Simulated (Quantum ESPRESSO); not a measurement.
# Simulated emission lines of RbNO₃

RbNO₃, trigonal, space group R3m (No. 160), with a = 5.639 Å and c = 10.381 Å. A PBEsol calculation by Quantum ESPRESSO (a plane-wave cutoff of 544 eV and 6 × 6 × 6 k-points). Each emission line was made from the density of states around the emitting atom, broadened by 0.5 eV (Gaussian, full width), by the core hole's lifetime and by 0.03 eV more for each eV of depth, for the lifetime of the hole that is left in the band, without transition matrix elements; energies count from the valence-band top, not from the core level.

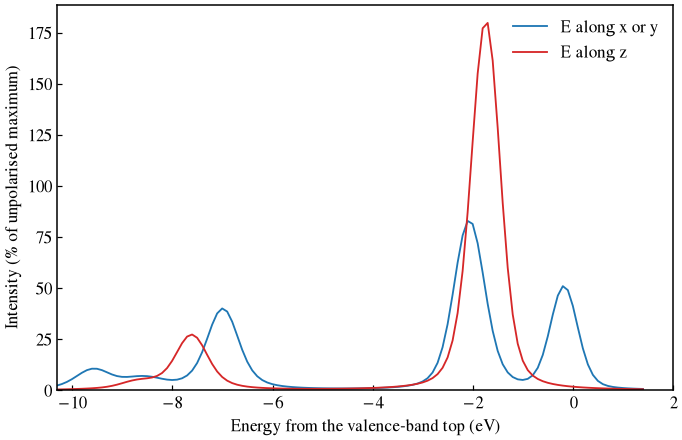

Peaks of over 60 % of a curve's maximum lie at −2.1 and −0.2 eV with E along x or y; −1.7 eV with E along z. The O K line shows p states of O, and light polarised along an axis picks the p orbitals that point along it. The difference between the curves is the anisotropy of these orbitals in the crystal.

The structure is taken as given: this run doesn't tell whether it is the form that the compound takes at room conditions.

Wall times in the study that this comes from, which may hold more runs than are used here (PBEsol, RbNO3, 5 atoms, k-mesh 6×6×6, cutoff 544.2 eV), all on 4 MPI ranks of Arm Neoverse V1, shared host:

| program | run | wall time |
| --- | --- | --- |
| Quantum ESPRESSO's pw.x | SCF | 12 s |
| Quantum ESPRESSO's projwfc.x | projections | 1.9 s |

Each time is that of one step. Some steps read the files of earlier runs, which need not all be listed here.

[This study's Quantum ESPRESSO runs used version 7.5.]
